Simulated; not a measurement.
**KMgH3 (Pm-3m): the dielectric response by several routes**

Wanted: ε∞ of KMgH3 (Pm-3m) from perturbation theory, a sum over states and the RPA step of G0W0, with cost.

Method: linear response on PBE, plane waves, PAW.

## (1) Starting point

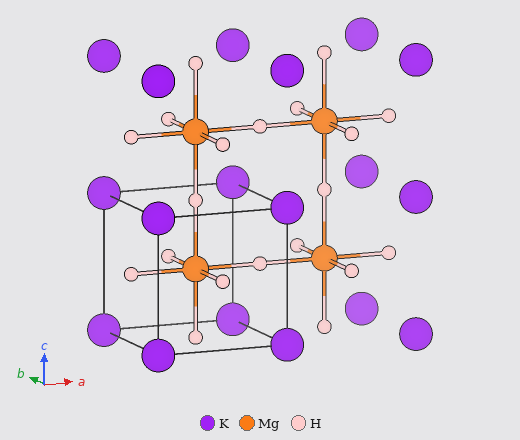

The starting structure, seen slightly off an axis (potassium purple, magnesium orange, hydrogen pink). 2×1×2 cells are drawn. Some periodic images of atoms are drawn too.

The cell and positions come from the Crystallography Open Database and are kept as given unless a step says otherwise. The default PAW set here is soft_2. Its files were made with PBE.

## (2) Response to a homogeneous field

ε∞ sets how strongly the crystal screens. Perturbation theory gives it with local fields and without a sum over empty bands.

This step: dielectric response by perturbation theory, PBE, plane waves, PAW.

input.yaml reads:

```yaml
crystal:
  lattice:
    - [4.025, 0.0, 0.0]
    - [0.0, 4.025, 0.0]
    - [0.0, 0.0, 4.025]
  atoms:
    - { symbol: K, position: [0.0, 0.0, 0.0] }
    - { symbol: Mg, position: [0.5, 0.5, 0.5] }
    - { symbol: H, position: [0.0, 0.5, 0.5] }
    - { symbol: H, position: [0.5, 0.0, 0.5] }
    - { symbol: H, position: [0.5, 0.5, 0.0] }
kpoints:
  mp_grid: { grid: [6, 6, 6] }
hamiltonian:
  xc: pbe
scf:
  occupations: { method: fixed }
dielectric: {}
```

Started as:

```
$ dft run input.yaml --threads 3 --pin off --max-ram 64512MiB --backend cuda --events-out ev --progress --plain --runs-dir out --devices 1 --max-vram 24GiB  # rebuilt from the run's record
```

Numbers of over 12 decimals in the logs are rounded to 6 here.

What it wrote:

```text
GPUs: using 1 of 1 available (devices: 1).
Engine: dft, x86_64-unknown-linux-gnu
Pseudopotentials: kind: paw
Pseudopotential: K, paw, valence charge 9, recommended cutoff 420 eV (normal), K.paw
Pseudopotential: Mg, paw, valence charge 10, recommended cutoff 420 eV (normal), Mg.paw
Pseudopotential: H, paw, valence charge 1, recommended cutoff 420 eV (normal), H.paw
Functional definition: PBE
  parameter kappa = 0.804
  parameter beta = 0.066725
  exchange = pbe_x(kappa = kappa, mu = beta*pi^2/3)
  correlation = pbe_c(beta = beta)
device memory: the entry about to start is reckoned to put 1.0 GiB on a device that reports 56.1 GiB free (of which the cap on the GPU budget leaves the run 24.0 GiB)
GPU FFT provider: cuFFT
GPU libraries: cuBLAS 13.8.2, cuFFT 12.4.0, cuSOLVER 12.3.4
Crystal: 5 atoms, lattice volume = 65.208 Å³
Basis set: ecut = 420 eV, 1309 PW (Γ), exchange–correlation on 54×54×54 points (8 copies of the dense FFT grid, shifted against one another)
Bands: 16, of which v1, the nominal top of the filled ones, is band 11 counted from 1 (10 counted from 0)
Symmetry: 48 space group operations
k-points: 40 of 216 (irreducible under 8 space group operations, time reversal used)
Non-local potential: K, projectors of the file, l = 0: 3, l = 1: 2, l = 2: 2
Non-local potential: Mg, projectors of the file, l = 0: 3, l = 1: 2, l = 2: 1
Non-local potential: H, projectors of the file, l = 0: 2, l = 1: 1
PAW form: soft (Blöchl's): semilocal exchange-correlation on the pseudo side does not see the compensation charge
PAW one-centre angular grid: K, 110 points (default); XC on 64 Gauss nodes
PAW one-centre angular grid: Mg, 110 points (default); XC on 64 Gauss nodes
PAW one-centre angular grid: H, 110 points (default); XC on 64 Gauss nodes
Initial density: superposition of atomic densities (neutral atoms: chi_scale 0, normalization atom), corrected by the library's trained network
Initial wavefunctions: pseudopotential atomic-orbital guess
GPU buffer pool allocated for 19683 grid points (all kernels)
GPU transforms: local potential and band sums: pruned to the plane-wave sphere, on 27×27×27
Functional: x = pbe(κ = 0.804, μ = 0.219515), c = pbe(β = 0.066725)
SCF iter   1: F=—  HF=-3510.504365 eV  |F-HF|=—  |Δ(HF+E_count)|=         —  Δρ=4.15e-4  dr2=5.11e-5  ethr=1.77e-3  ⟨swp⟩=4.0  Hψ=2970  notcnv=0  defer=101
preconditioner: auto → Resta (q_TF=auto, 2.276 Å⁻¹)  ε∞=2.4  [insulator: Δε(μ)=2.445 eV  Ē_g=13.706 eV  n_scr=18 (ndim 8)  ℏωp=15.9 eV  f_vac=0.000  ε∞_Penn≈2.4]
SCF iter   2: F=—  HF=-3510.503540 eV  |F-HF|=—  |Δ(HF+E_count)|=   8.25e-4  Δρ=2.18e-4  dr2=1.83e-5  ethr=2.32e-7  ⟨swp⟩=3.0  Hψ=1728  notcnv=0  defer=116
SCF iter   3: F=—  HF=-3510.503566 eV  |F-HF|=—  |Δ(HF+E_count)|=   2.53e-5  Δρ=1.15e-4  dr2=5.39e-6  ethr=8.33e-8  ⟨swp⟩=2.7  Hψ=1058  notcnv=0  defer=100
SCF iter   4: F=—  HF=-3510.503585 eV  |F-HF|=—  |Δ(HF+E_count)|=   1.92e-5  Δρ=3.05e-5  dr2=3.18e-7  ethr=2.45e-8  ⟨swp⟩=2.0  Hψ=1040  notcnv=0  defer=75
SCF iter   5: F=—  HF=-3510.503652 eV  |F-HF|=—  |Δ(HF+E_count)|=   6.66e-5  Δρ=2.57e-6  dr2=2.84e-9  ethr=1.45e-9  ⟨swp⟩=2.1  Hψ=938  notcnv=0  defer=40
SCF iter   6: F=-3510.503652 eV  HF=-3510.503652 eV  |F-HF|=7.96e-11  |Δ(HF+E_count)|=   1.59e-9  Δρ=5.10e-7  dr2=9.43e-11  ethr=1.00e-12  ⟨swp⟩=5.8  Hψ=3197  notcnv=0
SCF 1 converged in 6 iterations: F = -3510.503652 eV  dr2 = 9.43e-11
  greatest PAW one-centre occupation: 1.000 electrons in one spin orbital (limit 2), on the Mg atom at site 1 (counted from 0), in its partial waves of l = 0
the response reads at least the filled bands of the reference SCF and the lowest empty band at each k-point, and that SCF's band table does not vouch for those bands. The notice of the band table in this run's record says why
device memory: the entry about to start is reckoned to put 0.1 GiB on a device that reports 56.1 GiB free (of which the cap on the GPU budget leaves the run 24.0 GiB)
device memory: the entry about to start is reckoned to put 0.7 GiB on a device that reports 56.1 GiB free (of which the cap on the GPU budget leaves the run 24.0 GiB)
DFPT response loops at Γ: preconditioner auto → none (the input reference at scf.mixing.eps_inf says where Resta's filter doesn't serve); β = 0.50; Broyden in place of MSR1
── the response to a field inside a basis, on 6×6×6 k-points: an SCF that follows is theirs, and a resumed run solves both again ──
device memory: the entry about to start is reckoned to put 0.2 GiB on a device that reports 56.0 GiB free (of which the cap on the GPU budget leaves the run 24.0 GiB)
GPU FFT provider: cuFFT
GPU libraries: cuBLAS 13.8.2, cuFFT 12.4.0, cuSOLVER 12.3.4
Bands: 12, of which v1, the nominal top of the filled ones, is band 11 counted from 1 (10 counted from 0)
k-points: 10 of 216
Initial density: handed on by an earlier stage of this run
Initial wavefunctions: pseudopotential atomic-orbital guess (no wavefunctions were taken with the density)
GPU buffer pool allocated for 19683 grid points (all kernels)
GPU transforms: band sums: pruned to the plane-wave sphere, on 27×27×27
Eigensolver: Dense (10 Hₖ)
SCF iter   1: F=—  HF=-3510.501874 eV  |F-HF|=—  |Δ(HF+E_count)|=         —  Δρ=2.39e-4  dr2=9.01e-6  ethr=1.00e-1
preconditioner: auto → Resta (q_TF=auto, 2.276 Å⁻¹)  ε∞=2.8  [insulator: Δε(μ)=3.171 eV  Ē_g=11.831 eV  n_scr=18 (ndim 8)  ℏωp=15.9 eV  f_vac=0.000  ε∞_Penn≈2.8]
SCF iter   2: F=—  HF=-3510.501881 eV  |F-HF|=—  |Δ(HF+E_count)|=   6.99e-6  Δρ=1.22e-4  dr2=2.21e-6  ethr=4.09e-8
SCF iter   3: F=-3510.501884 eV  HF=-3510.501884 eV  |F-HF|=4.03e-8  |Δ(HF+E_count)|=   3.39e-6  Δρ=1.03e-5  dr2=3.99e-8  ethr=1.01e-8
SCF 1 converged in 3 iterations: F = -3510.501884 eV  dr2 = 3.99e-8
device memory: the entry about to start is reckoned to put 0.1 GiB on a device that reports 56.0 GiB free (of which the cap on the GPU budget leaves the run 24.0 GiB)
device memory: the entry about to start is reckoned to put 1.1 GiB on a device that reports 55.9 GiB free (of which the cap on the GPU budget leaves the run 23.9 GiB)
DFPT response loops at Γ: mixed as the last ones told, above
SCF converged after 6 iterations
Free energy (F): -3510.503652 eV
Harris-Foulkes:  -3510.503652 eV  (|F-HF|=7.96e-11)
Internal energy: -3510.503652 eV  (E = F + TS)
E sigma→0 (E₀):  -3510.503652 eV
Fermi energy:    3.038296 eV
--- Per-component energies (eV) ---
  E_band       = -473.153563
  E_kinetic    = 371.494095
  E_local      = -2263.135129  (includes V_loc(G=0)·N_el)
  E_nonlocal   = 111.941891
  E_hartree    = 801.759251
  E_xc         = -192.022529
  E_vxc        = -238.310057  (∫ρ·V_xc dr)
  E_paw        = -1075.661486  (= ΣΔE_a)
  E_vpaw       = -58.659574  (= ΣTr[D̂ρ^β])
  E_aug_tail   = -0.003364  (compensation charges beyond the density's cutoff)
  E_ewald      = -1264.876380
  E_smearing   = -0.000000  (= −TS)
  E_closure    = -0.000000  (closes the sum)
  Σ components = -3510.503652   (vs F -3510.503652, Δ=0.00e0)
--- Band table (eV; the first three rows and the last of 40) ---
  k-point 0: bands = [... 7 lower, -9.3419, -2.3819, 2.5981, 2.5981, 8.9034, 8.9034, 8.9034, 11.2059, ... 1 higher]
  k-point 1: bands = [... 7 lower, -9.3368, -2.1214, 2.1767, 2.6968, 8.8023, 8.8023, 9.0538, 10.5264, ... 1 higher]
  k-point 2: bands = [... 7 lower, -9.3267, -1.4189, 1.1588, 2.9152, 8.5886, 8.5886, 9.4650, 9.7869, ... 1 higher]
  k-point 39: bands = [... 7 lower, -9.4760, 0.9873, 0.9873, 0.9873, 5.4890, 8.7927, 8.7927, 8.7927, ... 1 higher]
--- Dielectric response (ions clamped): 3 representative field directions + reference, inside a basis on a mesh of 216 k-points (Σ response iterations 15) ---
  ε∞ (high-frequency dielectric tensor):
        3.549612     0.000000     0.000000
        0.000000     3.549612     0.000000
        0.000000     0.000000     3.549612
  Born effective charges Z* (e; rows j = field, columns β = displacement):
    site 0:
         0.99676   -0.00000    0.00000
        -0.00000    0.99676    0.00000
         0.00000   -0.00000    0.99676
    site 1:
         1.90765   -0.00000    0.00000
         0.00000    1.90765    0.00000
         0.00000    0.00000    1.90765
    site 2:
        -1.26662   -0.00000   -0.00000
        -0.00000   -0.81889    0.00000
         0.00000    0.00000   -0.81889
    site 3:
        -0.81889    0.00000    0.00000
        -0.00000   -1.26662    0.00000
         0.00000    0.00000   -0.81889
    site 4:
        -0.81889   -0.00000    0.00000
        -0.00000   -0.81889    0.00000
         0.00000    0.00000   -1.26662
  Z* charge neutrality: 6.346e-4 e pre-enforcement
  solved inside a basis spanned on kpoints, on 6×6×6 k-points, its susceptibility summed on 10×10×10: ε∞ is read to err by 8.8e-3, Z* by 1.1e-2 e (field_mesh: kpoints solves on kpoints); Z* is corrected for what the basis lacks
```

The job ended after 6.4 s (1 × NVIDIA H100 80GB HBM3 (shared by 3 runs) with 3 threads of AMD EPYC 7R13 (Zen 3), shared host; peak memory 1.1 GiB).

Reading the cycles: dr2 is the Hartree energy of the density residual (eV), the measure of convergence; HF is the Harris–Foulkes estimate of the energy, which meets the free energy F at convergence.

This step gave:

* stated error of ε∞: 0.0088

One over ε∞ averages 0.28, near the quarter of exact exchange in PBE0.

High-frequency dielectric tensor:

```
3.55 0.00 0.00
0.00 3.55 0.00
0.00 0.00 3.55
```

Born effective charge (e), principal values of the symmetric part by kind of site:

| atom | atoms with these values | low | middle | high | mean |
| --- | --- | --- | --- | --- | --- |
| K1 | 1 | 1.00 | 1.00 | 1.00 | 1.00 |
| Mg2 | 1 | 1.91 | 1.91 | 1.91 | 1.91 |
| H3 | 3 | -1.27 | -0.82 | -0.82 | -0.97 |

In full for K1:

```
1.00 0.00 0.00
0.00 1.00 0.00
0.00 0.00 1.00
```

## (3) Independent-particle spectrum

The independent-particle spectrum shows where the oscillator strength lies, before excitons and local fields.

This step: independent-particle optics on PBE, plane waves, PAW.

Changes to input.yaml since step 2:

```diff
@@ -17,2 +17,4 @@
   occupations: { method: fixed }
-dielectric: {}
+  n_extra_bands: 44
+output:
+  optics: { e_range: [0, 25], de: 0.1, sigma: 0.2 }
```

What it wrote:

```text
[...]
GPUs: using 1 of 1 available (devices: 1).
[...]
GPU FFT provider: cuFFT
GPU libraries: cuBLAS 13.8.2, cuFFT 12.4.0, cuSOLVER 12.3.4
Crystal: 5 atoms, lattice volume = 65.208 Å³
Basis set: ecut = 420 eV, 1309 PW (Γ)
Bands: 55, of which v1, the nominal top of the filled ones, is band 11 counted from 1 (10 counted from 0)
[... 1 set-up line as in the run before ...]
[...]
k-points: 20 of 216
[...]
GPU buffer pool allocated for 19683 grid points (all kernels)
[...]
SCF iter   1: F=—  HF=-3510.503469 eV  |F-HF|=—  |Δ(HF+E_count)|=         —  Δρ=3.74e-4  dr2=6.36e-5  ethr=1.77e-3  ⟨swp⟩=4.0  Hψ=3929  notcnv=0  defer=808
[...]
SCF iter  10: F=-3510.503590 eV  HF=-3510.503590 eV  |F-HF|=9.09e-13  |Δ(HF+E_count)|=   2.31e-9  Δρ=6.50e-8  dr2=3.20e-12  ethr=1.00e-12  ⟨swp⟩=12.8  Hψ=8755  notcnv=0
SCF 1 converged in 10 iterations: F = -3510.503590 eV  dr2 = 3.20e-12
[...]
Optics k sum: 0 of 20 k-points
Optics k sum: 1 of 20 k-points
[...]
Optics k sum: 20 of 20 k-points
[...]
SCF converged after 10 iterations
Free energy (F): -3510.503590 eV
[...]
Internal energy: -3510.503590 eV  (E = F + TS)
E sigma→0 (E₀):  -3510.503590 eV
Fermi energy:    3.038517 eV
[...]
--- Band table (eV; the first three rows and the last of 20) ---
  k-point 0: bands = [... 7 lower, -9.3417, -2.3817, 2.5983, 2.5983, 8.9035, 8.9035, 8.9035, 11.2061, ... 40 higher]
  k-point 1: bands = [... 7 lower, -9.3367, -2.1212, 2.1769, 2.6970, 8.8025, 8.8025, 9.0539, 10.5265, ... 40 higher]
  k-point 2: bands = [... 7 lower, -9.3266, -1.4187, 1.1590, 2.9154, 8.5887, 8.5887, 9.4651, 9.7870, ... 40 higher]
  k-point 19: bands = [... 7 lower, -9.4759, 0.9875, 0.9875, 0.9875, 5.4893, 8.7927, 8.7927, 8.7927, ... 40 higher]
```

Run time: 6.5 s. Hardware: 1 × NVIDIA H100 80GB HBM3 (shared by 3 runs) with 3 threads; peak memory 1.2 GiB.

This step gave:

* ε∞ without local fields (xx, yy, zz): 3.636, 3.636, 3.636
* electrons in the f-sum (xx, yy, zz): 13.48, 13.48, 13.48
* bands in the explicit sum (the static value is completed to all bands): 55

The sum gives ε∞ = 3.64 without local fields.

The ε₂, xx=yy=zz has structure finer than the step of the table below, so its rows give means over 1 eV, whole bins alone (the curve runs from 0 to 25 eV). Peaks (eV: height): 5.6: 11.3, 22.9: 2.02.

Independent particles, no local fields, Gaussian width 0.2 eV. The ε₂, xx=yy=zz by photon energy; means over each step:

| photon energy (eV) | ε₂, xx=yy=zz |
| --- | --- |
| 3 | 0 |
| 4 | 0.0219 |
| 5 | 4.00 |
| 6 | 8.46 |
| 7 | 4.33 |
| 8 | 3.01 |
| 9 | 1.57 |
| 10 | 0.877 |
| 11 | 0.850 |
| 12 | 0.779 |
| 13 | 0.488 |
| 14 | 0.296 |
| 15 | 0.221 |
| 16 | 0.298 |
| 17 | 0.601 |
| 18 | 0.890 |
| 19 | 1.00 |
| 20 | 0.637 |
| 21 | 0.938 |
| 22 | 1.19 |
| 23 | 1.68 |
| 24 | 0.363 |

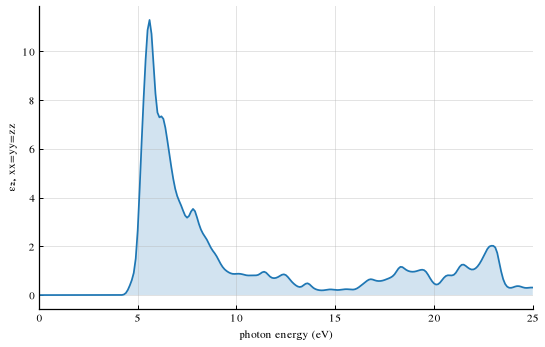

ε₂, xx=yy=zz, plotted against photon energy.

The loss function, xx=yy=zz has structure finer than the step of the table below, so its rows give means over 2 eV, whole bins alone (the curve runs from 0 to 25 eV). Peaks (eV: height): 12.9: 1.75, 19.8: 0.861, 24.0: 3.14.

Independent particles, no local fields, Gaussian width 0.2 eV. Loss function, xx=yy=zz against photon energy; means over each step:

| photon energy (eV) | loss function, xx=yy=zz |
| --- | --- |
| 2 | 0 |
| 4 | 0.00311 |
| 6 | 0.118 |
| 8 | 0.326 |
| 10 | 0.984 |
| 12 | 1.16 |
| 14 | 0.727 |
| 16 | 0.230 |
| 18 | 0.380 |
| 20 | 0.535 |
| 22 | 0.475 |
| 24 | 1.87 |

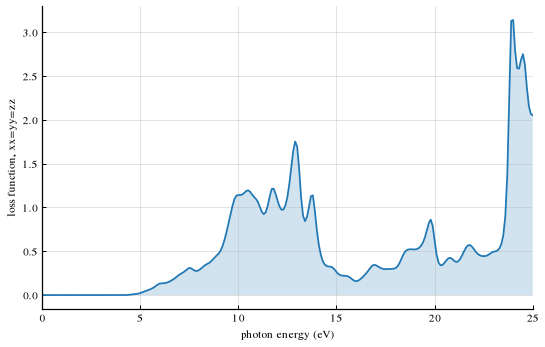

Loss function, xx=yy=zz, plotted against photon energy.

## (4) RPA screening from the G0W0 run

G0W0 replaces the xc potential by the self-energy, built once from these orbitals. Only a window of levels is corrected, while the sums run over the empty bands that the input names.

This step: G0W0 on PBE, plane waves, PAW.

input.yaml, the sections that differ from step 3:

```yaml
kpoints:
  mp_grid: { grid: [4, 4, 4] }
scf:
  occupations: { method: fixed }
gw:
  n_empty_bands: 418
  ecut_chi: 200.0
  qp_bands: [v2, c2]
  qp_kpoints: band_edges
  screening: { model: contour_deformation }
# crystal, hamiltonian: as in step 3
# output: removed
```

What it wrote:

```text
GPUs: using 1 of 1 available (devices: 1).
[...]
GPU FFT provider: cuFFT
GPU libraries: cuBLAS 13.8.2, cuFFT 12.4.0, cuSOLVER 12.3.4
Crystal: 5 atoms, lattice volume = 65.208 Å³
Basis set: ecut = 420 eV, 1309 PW (Γ)
Bands: 16, of which v1, the nominal top of the filled ones, is band 11 counted from 1 (10 counted from 0)
[... 1 set-up line as in the run before ...]
[...]
k-points: 10 of 64
[...]
1    13      8.6970    -4.7009    -3.9604    -9.4499  0.8043     9.4945     9.4856  root
[...]
9    10      0.9876   -14.8320     2.5586   -10.7100  0.7495    -0.6292    -0.5758  root
     9    11      0.9876   -14.8320     2.5586   -10.7100  0.7495    -0.6292    -0.5758  root
     9    12      5.4894    -5.6909    -3.4069    -9.7107  0.8142     6.1061     6.1024  root
     9    13      8.7928    -4.2929    -3.8876    -8.7331  0.8067     9.3498     9.3454  root
[key lines of the parts left out:]
SCF converged after 6 iterations
Free energy (F): -3510.503301 eV
Fermi energy:    3.038715 eV
```

The job ended after 7.5 s (1 × NVIDIA H100 80GB HBM3 (shared by 3 runs) with 3 threads; peak memory 1.4 GiB; 12 s of CPU time).

Numbers from this step:

```yaml
bands_summed: 429
rpa_eps_infinity_on_this_mesh_eigenvalues: 3.270, 3.270, 3.270
plane_waves_in_the_screening_matrix: 437
g0w0_gap_on_the_mesh: 4.582 eV
k_of_the_valence_top: 0, 0, -0.5
k_of_the_conduction_bottom: -0.5, -0.5, -0.5
starting_gap_on_the_mesh: 2.451 eV
least_direct_g0w0_gap_on_the_computed_points: 6.678 eV
```

The gap on the mesh goes from 2.45 eV to 4.58 eV, a correction of +2.13 eV. Between the two edge states, bare exchange in place of the xc potential would open the gap by 7.39 eV, and correlation takes back 5.26 eV.

Mean over the mesh in bins of 0.25 1/Å. Table of static inverse dielectric function, diagonal by length of q+G:

| length of q+G (Å⁻¹) | static inverse dielectric function, diagonal |
| --- | --- |
| 0.50 | 0.357 |
| 1.01 | 0.472 |
| 1.51 | 0.589 |
| 2.02 | 0.690 |
| 2.52 | 0.776 |
| 3.01 | 0.852 |
| 3.52 | 0.903 |
| 4.25 | 0.944 |
| 4.76 | 0.960 |
| 5.25 | 0.971 |
| 5.75 | 0.979 |
| 6.26 | 0.985 |
| 6.75 | 0.989 |
| 7.19 | 0.993 |

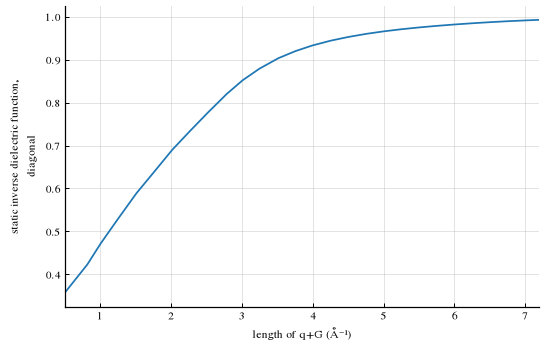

Static inverse dielectric function, diagonal, plotted against length of q+G.

## (5) The values together

Times are wall times on 1 × NVIDIA H100 80GB HBM3 (shared by 3 runs) with 3 threads of AMD EPYC 7R13 (Zen 3), shared host, good to a factor of about two.

| method | mesh | ε∞, low | middle | high | mean | time |
| --- | --- | --- | --- | --- | --- | --- |
| perturbation theory (local fields and xc kernel) | 6×6×6 (response on 216 points) | 3.55 | 3.55 | 3.55 | 3.55 | 6.4 s |
| sum over states (no local fields) | 6×6×6 | 3.64 | 3.64 | 3.64 | 3.64 | 6.5 s |
| RPA with local fields, on the GW mesh | 4×4×4 | 3.27 | 3.27 | 3.27 | 3.27 | 7.5 s |

## (6) Results

```yaml
perturbation_theory_local_fields_and_xc_kernel: 3.55, 3.55, 3.55
sum_over_states_no_local_fields: 3.64, 3.64, 3.64
rpa_with_local_fields_on_the_gw_mesh: 3.27, 3.27, 3.27
```

**Reading.** Mean Born effective charge: K1 1.00, Mg2 1.91, H3 -0.97 e. Distinct peaks of the ε₂, xx=yy=zz stand at 5.6 and 22.9 eV; the one at 5.6 eV is strongest. The most distinct maxima of the loss function, xx=yy=zz lie at 12.9, 19.8 and 24.0 eV, the highest at 24 eV. The sum without local fields gives 3.64 in the mean against 3.55 by perturbation theory; local fields lower ε∞ and the xc kernel gives part of it back, though the sum also carries the error of its own mesh. The RPA values on the 4×4×4 mesh average 0.92 times those of perturbation theory (means 3.27 and 3.55). Without the xc kernel RPA should lie a little lower, as the mean does. PBE usually puts the gap too low, which tends to raise ε∞. Ions are clamped, so the lattice part of the static constant is not in these numbers.

[Paths, hosts, dates, memory and timing lines, banners, echoed tables and standing remarks are left out of the program output.]

[Logs are printed without paths, hosts, clocks, repeated set-up lines and the standing remarks that a program may print on its own settings, such as how far it seeks lower states.]

[Runs of the session that timed out or met a known fault of the program may be left out.]

[Cells called generated may have been cut or substituted from an entry of the Crystallography Open Database or the Materials Project.]

[Hosts, paths, dates, database ids (printed as entryN), source tags and the programs' standing remarks are cut or masked in the printed files.]
